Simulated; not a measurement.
**CuI: a trial structure relaxed**

Where does CuI go from the start given, structure listed in a database for this formula (Pc, No. 7)?

Method: DFT PBE, scalar-relativistic, plane waves, PAW.

**1. The structure to begin with**

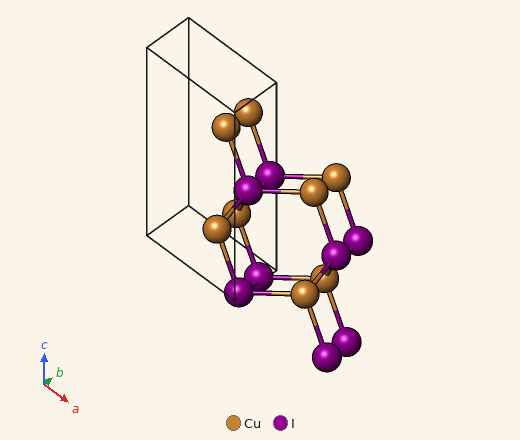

Start, viewed slightly off an axis; copper orange, iodine purple. 2×1×1 cells are drawn.

Cell or atoms stand a little off a more symmetric structure (F-43m at a tolerance of 0.3 Å), so results at this geometry aren't those of that ideal crystal.

As a file:

```cif
data_structure
_symmetry_space_group_name_H-M 'P 1'
_symmetry_Int_Tables_number 1
_cell_length_a 4.2537
_cell_length_b 8.5119
_cell_length_c 7.3652
_cell_angle_alpha 90.000
_cell_angle_beta 125.235
_cell_angle_gamma 90.000
_cell_volume 217.82
loop_
_atom_site_label
_atom_site_type_symbol
_atom_site_fract_x
_atom_site_fract_y
_atom_site_fract_z
_atom_site_occupancy
Cu1 Cu 0.72465 0.62640 0.26698 1
Cu2 Cu 0.72465 0.37360 0.76698 1
Cu3 Cu 0.73917 0.12392 0.26958 1
Cu4 Cu 0.73917 0.87608 0.76958 1
I1 I 0.97567 0.62483 0.01707 1
I2 I 0.97567 0.37517 0.51707 1
I3 I 0.98762 0.12526 0.01928 1
I4 I 0.98762 0.87474 0.51928 1
```

**2. Probe: one point at the start**

Input file input.yaml:

```yaml
crystal:
  lattice:
    - [4.2537394295, 0.0, 0.0]
    - [0.0, 8.51185989, 0.0]
    - [-4.2492013865, 0.0, 6.0158311103]
  atoms:
    - { symbol: Cu, position: [0.7246473, 0.62640082, 0.26697891], spin: 1.0 }
    - { symbol: Cu, position: [0.7246473, 0.37359918, 0.76697891], spin: 1.0 }
    - { symbol: Cu, position: [0.73916597, 0.12391775, 0.26957505], spin: 1.0 }
    - { symbol: Cu, position: [0.73916597, 0.87608225, 0.76957505], spin: 1.0 }
    - { symbol: I, position: [0.97567191, 0.62482571, 0.01707121] }
    - { symbol: I, position: [0.97567191, 0.37517429, 0.51707121] }
    - { symbol: I, position: [0.98761681, 0.12526184, 0.01927583] }
    - { symbol: I, position: [0.98761681, 0.87473816, 0.51927583] }
basis:
  ecutwfc: 420
kpoints:
  mp_grid: { grid: [6, 2, 4] }
hamiltonian:
  xc: pbe
scf:
  occupations: { method: gaussian, width: 0.1 }
  lower_state_search: "off"
output:
  forces: true
  stress: true
  eigenvalues: true
  populations: true
magnetization:
  spin_polarized: true
```

Run with:

```bash
$ dft run input.yaml --threads 4 --pin off --max-ram 10240MiB --backend cpu --events-out ev --progress --plain --runs-dir out
```

The log of the run, shortened:

```text
[...]
SCF converged after 16 iterations
Magnetization: 0.0000 μB (72.0000 up, 72.0000 down)
Absolute magnetization: 0.0000 μB (∫|ρ↑−ρ↓|, with the PAW one-centre terms)
Spin contamination: 0.0000 ħ² per cell (⟨S²⟩ above its minimum at these occupations)
[...]
Free energy (F): -56553.411157 eV
[...]
E sigma→0 (E₀):  -56553.411157 eV
Fermi energy:    9.090276 eV
[...]
--- Forces (eV/Å), atoms counted from 1 ---
  atom   1  Cu     0.00424447    -0.02102486    -0.00168359
  atom   2  Cu     0.00424447     0.02102486    -0.00168359
  atom   3  Cu    -0.01392314     0.01349293    -0.01254373
  atom   4  Cu    -0.01392314    -0.01349293    -0.01254373
[...]
  atom   7  I     -0.00871040    -0.00210372     0.00246389
  atom   8  I     -0.00871040     0.00210372     0.00246389
[...]
--- Stress (GPa, compression-positive) ---
        1.307593      -0.000000      -0.036726
       -0.000000       1.446559       0.000000
       -0.036726       0.000000       1.298174
  P = ⅓ Tr σ = 1.3508 GPa (13.508 kbar)
--- Band table (eV; the first three rows and the last of 56) ---
[...]
--- Löwdin populations: 8 sites ---
  site symbol       q [e]    m [muB]
     0     Cu     18.5468    -0.0000
     1     Cu     18.5468    -0.0000
     2     Cu     18.5465    -0.0000
     3     Cu     18.5465    -0.0000
     4      I     17.2711     0.0000
     5      I     17.2711     0.0000
     6      I     17.2677     0.0000
     7      I     17.2677     0.0000
  spilling = 0.005111 (of n_electrons = 144.000000)
```

Run time: 24 s. Hardware: 4 threads of Intel Xeon 6975P-C (Granite Rapids), shared host; peak memory 1.2 GiB.

Per atom:

| atom | Löwdin electrons |
| --- | --- |
| Cu1 | 18.55 |
| Cu2 | 18.55 |
| Cu3 | 18.55 |
| Cu4 | 18.55 |
| I5 | 17.27 |
| I6 | 17.27 |
| I7 | 17.27 |
| I8 | 17.27 |

The Löwdin counts miss 0.74 of the 144 electrons, which the atomic orbitals do not span, so they are no charges.

From the probe: pressure 1.4 GPa, largest force 0.02 eV/Å, gap on this mesh 1.18 eV. By this gap the next run takes a mesh of 8×4×6 and a smearing of 0.02 eV.

[end of part 1 of 4]
